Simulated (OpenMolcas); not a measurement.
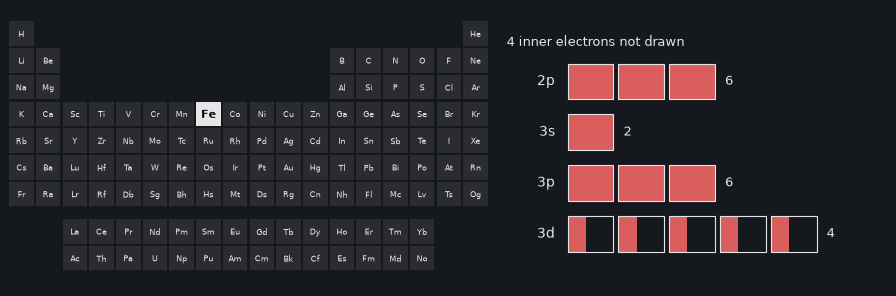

Left, the place of iron in the periodic table; right, the outer shells of the leading configuration of the lowest level: a box for each of the 2l + 1 orbitals, shaded by the share of the shell that is filled, with the electron count at the right.

## Fe⁴⁺: multiconfigurational calculation (part 1 of 2)

- system: Fe⁴⁺, among 6 point charges of −1.5 e at 1.88 Å, octahedron (Oh), whose field is part of the energies.
- method: state-averaged CASSCF, active space 4 electrons in the shell 3d, basis ANO-RCC-VDZP, DKH2 scalar Hamiltonian, spin-orbit coupling by RASSI with atomic mean-field integrals (OpenMolcas)

**Input**
```
&GATEWAY
Coord
1

Fe 0.0 0.0 0.0
Basis=ANO-RCC-VDZP
Group=XYZ
NoMove
AngMom=0.0 0.0 0.0
AMFI
XField
3 Angstrom 0
1.880000 0.000000 0.000000 -1.500000
0.000000 1.880000 0.000000 -1.500000
0.000000 0.000000 1.880000 -1.500000
&SEWARD
&RASSCF
FileOrb=start.orb
Symmetry=1
Spin=5
nActEl=4 0 0
Inactive=3 6
Ras2=5 0
CIRoot=5 5 1
SDav=5
CIMx=300
Iter=120 100
PrWF=0.3
OrbListing=Nothing
MaxOrb=0
>>> COPY $Project.JobIph JOB001
&RASSCF
FileOrb=start.orb
Symmetry=1
Spin=3
nActEl=4 0 0
Inactive=3 6
Ras2=5 0
CIRoot=45 45 1
SDav=45
CIMx=300
Iter=120 100
PrWF=0.3
OrbListing=Nothing
MaxOrb=0
>>> COPY $Project.JobIph JOB002
&RASSCF
FileOrb=start.orb
Symmetry=1
Spin=1
nActEl=4 0 0
Inactive=3 6
Ras2=5 0
CIRoot=50 50 1
SDav=50
CIMx=300
Iter=120 100
PrWF=0.3
OrbListing=Nothing
MaxOrb=0
>>> COPY $Project.JobIph JOB003
&RASSI
NrOfJobIphs=3 5 45 50
1 2 3 4 5
1 2 3 4 5 6 7 8 9 10 11 12 13 14 15 16 17 18 19 20 21 22 23 24 25 26 27
28 29 30 31 32 33 34 35 36 37 38 39 40 41 42 43 44 45
1 2 3 4 5 6 7 8 9 10 11 12 13 14 15 16 17 18 19 20 21 22 23 24 25 26 27
28 29 30 31 32 33 34 35 36 37 38 39 40 41 42 43 44 45 46 47 48 49 50
IphNames
JOB001
JOB002
JOB003
EJob
SpinOrbit
DIPRint=1.0
SOCoupling=1000.0
Subsets=2
Property=9
'ANGMOM' 1 'ANGMOM' 2 'ANGMOM' 3 'MLTPL  1' 1 'MLTPL  1' 2 'MLTPL  1' 3
'AMFI' 1 'AMFI' 2 'AMFI' 3
SOProperty=3
'ANGMOM' 1 'ANGMOM' 2 'ANGMOM' 3
```

The file start.orb holds starting orbitals from an earlier step. A driver script formed the levels outside the program, from RASSI's spin-orbit matrix and the active-space energies, averaged over the components of each term or state.

Run as:
```bash
OMP_NUM_THREADS=1 MOLCAS_MEM=1689 MOLCAS_PROJECT=a pymolcas a.inp > a.log  # once for each step of the input, in one work folder
```

**The program's output (extracts)**
```
--- SEWARD ---
Basis set label: FE.ANO-RCC...5S4P2D1F.

      Electronic valence basis set:
      ------------------
      Associated Effective Charge  26.000000 au
      Associated Actual Charge     26.000000 au
      Nuclear Model: Point charge

      Shell  nPrim  nBasis  Cartesian Spherical Contaminant
         s      21       5        X
         p      15       4        X
         d      10       2                 X
         f       6       1                 X
                  Relativistic Douglas-Kroll-Hess integrals:
                    - DKH order of Hamiltonian: 2
                    - DKH order of Properties : 0
                  Atomic mean-field integrals
--- RASSCF ---
Wave function specifications:
      -----------------------------

      Number of closed shell electrons          18
      Number of electrons in active shells       4
      Max number of holes in RAS1 space          0
      Max nr of electrons in RAS3 space          0
      Number of inactive orbitals                9
      Number of active orbitals                  5
      Number of secondary orbitals              20
      Spin quantum number                      2.0
      State symmetry                             1
Orbital specifications:
      -----------------------

      Symmetry species                           1   2
                                                ag  au
      Frozen orbitals                            0   0
      Inactive orbitals                          3   6
      Active orbitals                            5   0
      RAS1 orbitals                              0   0
      RAS2 orbitals                              5   0
      RAS3 orbitals                              0   0
      Secondary orbitals                         7  13
      Deleted orbitals                           0   0
      Number of basis functions                 15  19
      Number of CSFs                             5
      Number of root(s) required                 5
      Iter CI   SX   CI       RASSCF       Energy    max ROT     max BLB   max BLB  Level Ln srch  Step   QN
          iter iter root      energy       change     param      element    value   shift minimum  type update
 Nr of preliminary CI iterations:   1
      Total energies have been shifted. Add                -1000.00 au
        1   1    5    0  -277.04758439    0.00E+00  -2.37E-01*   4  10 2 -6.49E-01*  0.00   0.00    SX    NO
        2   1    5    0  -277.61472881   -5.67E-01*  2.59E-02    6  12 2  2.38E-01*  0.00   0.00    SX    NO
        3   1    4    0  -277.63079894   -1.61E-02*  2.22E-02    6  12 2 -3.69E-02*  0.00   0.00    SX    NO
        4   1    4    0  -277.63254717   -1.75E-03* -9.59E-03    5  11 2  2.35E-02*  0.00   0.00    SX    NO
        5   1    4    0  -277.63290887   -3.62E-04*  3.13E-03    6  12 2 -1.05E-02*  0.00   0.68    QN   YES
        6   1    3    0  -277.63301712   -1.08E-04* -7.09E-05    6  12 2 -1.18E-04*  0.00   1.02    QN   YES
        7   1    3    0  -277.63301716   -3.93E-08*  7.94E-07    5  11 2  5.92E-06   0.00   1.00    QN   YES
        8   1    2    0  -277.63301716   -2.36E-11  -5.32E-08    6  12 2  4.81E-07   0.00   1.07    QN   YES
      Convergence after  8 iterations
        9   1    2    0  -277.63301716   -2.27E-13  -5.32E-08    6  16 2  8.18E-09   0.00   1.07    QN   YES
      Natural orbitals and occupation numbers for root  1
      sym 1:   1.000000   1.000000  -0.000000   1.000000   1.000000
      Natural orbitals and occupation numbers for root  2
      sym 1:   1.000000   1.000000   0.000000   1.000000   1.000000
      Natural orbitals and occupation numbers for root  3
      sym 1:   1.000000  -0.000000   1.000000   1.000000   1.000000
::    RASSCF root number  1 Total energy:  -1277.63889495
::    RASSCF root number  2 Total energy:  -1277.63889495
::    RASSCF root number  3 Total energy:  -1277.62909864
::    RASSCF root number  4 Total energy:  -1277.62909864
::    RASSCF root number  5 Total energy:  -1277.62909864
--- RASSCF ---
Wave function specifications:
      -----------------------------

      Number of closed shell electrons          18
      Number of electrons in active shells       4
      Max number of holes in RAS1 space          0
      Max nr of electrons in RAS3 space          0
      Number of inactive orbitals                9
      Number of active orbitals                  5
      Number of secondary orbitals              20
      Spin quantum number                      1.0
      State symmetry                             1
Orbital specifications:
      -----------------------

      Symmetry species                           1   2
                                                ag  au
      Frozen orbitals                            0   0
      Inactive orbitals                          3   6
      Active orbitals                            5   0
      RAS1 orbitals                              0   0
      RAS2 orbitals                              5   0
      RAS3 orbitals                              0   0
      Secondary orbitals                         7  13
      Deleted orbitals                           0   0
      Number of basis functions                 15  19
      Number of CSFs                            45
      Number of root(s) required                45
      Iter CI   SX   CI       RASSCF       Energy    max ROT     max BLB   max BLB  Level Ln srch  Step   QN
          iter iter root      energy       change     param      element    value   shift minimum  type update
 Nr of preliminary CI iterations:   1
      Total energies have been shifted. Add                -1000.00 au
        1   1    3    0  -277.44608376    0.00E+00  -1.48E-02    4  11 1 -1.72E-02*  0.00   0.00    SX    NO
        2   1    4    0  -277.44690820   -8.24E-04* -4.77E-03    6  10 2 -1.42E-02*  0.00   0.00    SX    NO
        3   1    4    0  -277.44701445   -1.06E-04*  2.40E-03    6  10 2  5.47E-03*  0.00   0.00    SX    NO
        4   1    4    0  -277.44703672   -2.23E-05* -1.10E-03    6  10 2 -2.64E-03*  0.00   0.00    SX    NO
        5   1    4    0  -277.44704157   -4.85E-06*  3.50E-04    6  10 2  1.22E-03*  0.00   0.68    QN   YES
        6   1    2    0  -277.44704291   -1.34E-06*  3.53E-07    6  10 2  1.32E-06   0.00   1.00    QN   YES
        7   1    1    0  -277.44704291   -9.09E-13   2.07E-10    6   7 2  4.18E-08   0.00   0.90    QN   YES
      Convergence after  7 iterations
        8   1    1    0  -277.44704291   -1.59E-12   2.07E-10    6   7 2  4.21E-08   0.00   0.90    QN   YES
      Natural orbitals and occupation numbers for root  1
      sym 1:   0.994955   0.991651   0.196670   1.460337   0.356386
      Natural orbitals and occupation numbers for root  2
      sym 1:   0.994721   1.460848   0.198566   0.991837   0.354028
      Natural orbitals and occupation numbers for root  3
      sym 1:   1.459097   0.992827   0.192400   0.993932   0.361743
::    RASSCF root number  1 Total energy:  -1277.52001648
::    RASSCF root number  2 Total energy:  -1277.52001648
::    RASSCF root number  3 Total energy:  -1277.52001648
::    RASSCF root number  4 Total energy:  -1277.51592946
::    RASSCF root number  5 Total energy:  -1277.51592946
::    RASSCF root number  6 Total energy:  -1277.51057706
::    RASSCF root number  7 Total energy:  -1277.51057706
::    RASSCF root number  8 Total energy:  -1277.51057706
::    RASSCF root number  9 Total energy:  -1277.50963538
::    RASSCF root number 10 Total energy:  -1277.50963538
::    RASSCF root number 11 Total energy:  -1277.50963538
::    RASSCF root number 12 Total energy:  -1277.49938510
::    RASSCF root number 13 Total energy:  -1277.49938510
::    RASSCF root number 14 Total energy:  -1277.49938510
::    RASSCF root number 15 Total energy:  -1277.49794023
::    RASSCF root number 16 Total energy:  -1277.49357817
::    RASSCF root number 17 Total energy:  -1277.49357817
::    RASSCF root number 18 Total energy:  -1277.49357817
::    RASSCF root number 19 Total energy:  -1277.48629144
::    RASSCF root number 20 Total energy:  -1277.48512795
::    RASSCF root number 21 Total energy:  -1277.48512795
::    RASSCF root number 22 Total energy:  -1277.48512795
::    RASSCF root number 23 Total energy:  -1277.48088700
::    RASSCF root number 24 Total energy:  -1277.48088700
::    RASSCF root number 25 Total energy:  -1277.48088700
::    RASSCF root number 26 Total energy:  -1277.48085226
::    RASSCF root number 27 Total energy:  -1277.48085226
::    RASSCF root number 28 Total energy:  -1277.47308639
::    RASSCF root number 29 Total energy:  -1277.47308639
::    RASSCF root number 30 Total energy:  -1277.47308639
--- RASSCF ---
Wave function specifications:
      -----------------------------

      Number of closed shell electrons          18
      Number of electrons in active shells       4
      Max number of holes in RAS1 space          0
      Max nr of electrons in RAS3 space          0
      Number of inactive orbitals                9
      Number of active orbitals                  5
      Number of secondary orbitals              20
      Spin quantum number                      0.0
      State symmetry                             1
Orbital specifications:
      -----------------------

      Symmetry species                           1   2
                                                ag  au
      Frozen orbitals                            0   0
      Inactive orbitals                          3   6
      Active orbitals                            5   0
      RAS1 orbitals                              0   0
      RAS2 orbitals                              5   0
      RAS3 orbitals                              0   0
      Secondary orbitals                         7  13
      Deleted orbitals                           0   0
      Number of basis functions                 15  19
      Number of CSFs                            50
      Number of root(s) required                50
      Iter CI   SX   CI       RASSCF       Energy    max ROT     max BLB   max BLB  Level Ln srch  Step   QN
          iter iter root      energy       change     param      element    value   shift minimum  type update
 Nr of preliminary CI iterations:   1
      Total energies have been shifted. Add                -1000.00 au
        1   1    3    0  -277.35454276    0.00E+00   7.35E-03    4  11 1 -8.62E-03*  0.00   0.00    SX    NO
        2   1    4    0  -277.35475797   -2.15E-04*  2.31E-03    4  12 2 -7.24E-03*  0.00   0.00    SX    NO
        3   1    4    0  -277.35478468   -2.67E-05* -1.16E-03    4  12 2  2.72E-03*  0.00   0.00    SX    NO
        4   1    4    0  -277.35479018   -5.50E-06* -5.27E-04    4  12 2 -1.31E-03*  0.00   0.00    SX    NO
        5   1    4    0  -277.35479135   -1.17E-06* -1.67E-04    4  12 2  5.99E-04*  0.00   0.68    QN   YES
        6   1    2    0  -277.35479167   -3.16E-07* -1.26E-07    1  12 2 -2.75E-07   0.00   1.00    QN   YES
        7   1    1    0  -277.35479167   -6.82E-13   6.41E-11    4   9 2  2.65E-08   0.00   1.00    QN   YES
      Convergence after  7 iterations
        8   1    1    0  -277.35479167    6.82E-13   6.41E-11    4   9 2  2.64E-08   0.00   1.00    QN   YES
      Natural orbitals and occupation numbers for root  1
      sym 1:   1.199995   1.296774   0.272074   0.865660   0.365498
      Natural orbitals and occupation numbers for root  2
      sym 1:   1.041624   1.375959   0.272074   0.944845   0.365498
      Natural orbitals and occupation numbers for root  3
      sym 1:   1.122123   1.562228   0.167698   0.857530   0.290421
::    RASSCF root number  1 Total energy:  -1277.45999672
::    RASSCF root number  2 Total energy:  -1277.45999672
::    RASSCF root number  3 Total energy:  -1277.45960908
::    RASSCF root number  4 Total energy:  -1277.45960908
::    RASSCF root number  5 Total energy:  -1277.45960908
::    RASSCF root number  6 Total energy:  -1277.45535770
::    RASSCF root number  7 Total energy:  -1277.45118329
::    RASSCF root number  8 Total energy:  -1277.45118329
::    RASSCF root number  9 Total energy:  -1277.45118329
::    RASSCF root number 10 Total energy:  -1277.45076782
::    RASSCF root number 11 Total energy:  -1277.45004892
::    RASSCF root number 12 Total energy:  -1277.45004892
::    RASSCF root number 13 Total energy:  -1277.45004892
::    RASSCF root number 14 Total energy:  -1277.44451974
::    RASSCF root number 15 Total energy:  -1277.44451974
::    RASSCF root number 16 Total energy:  -1277.44451974
::    RASSCF root number 17 Total energy:  -1277.43854529
::    RASSCF root number 18 Total energy:  -1277.43854529
::    RASSCF root number 19 Total energy:  -1277.43161385
::    RASSCF root number 20 Total energy:  -1277.43161385
::    RASSCF root number 21 Total energy:  -1277.43161385
::    RASSCF root number 22 Total energy:  -1277.42857239
::    RASSCF root number 23 Total energy:  -1277.40530057
::    RASSCF root number 24 Total energy:  -1277.40099262
::    RASSCF root number 25 Total energy:  -1277.40099262
::    RASSCF root number 26 Total energy:  -1277.38909283
::    RASSCF root number 27 Total energy:  -1277.38909283
::    RASSCF root number 28 Total energy:  -1277.38909283
::    RASSCF root number 29 Total energy:  -1277.35727648
::    RASSCF root number 30 Total energy:  -1277.35727648
```

(Continued in part 2.) Outcome of the run: converged.

The OpenMolcas run behind this needed 43 s on one thread (processor not recorded).
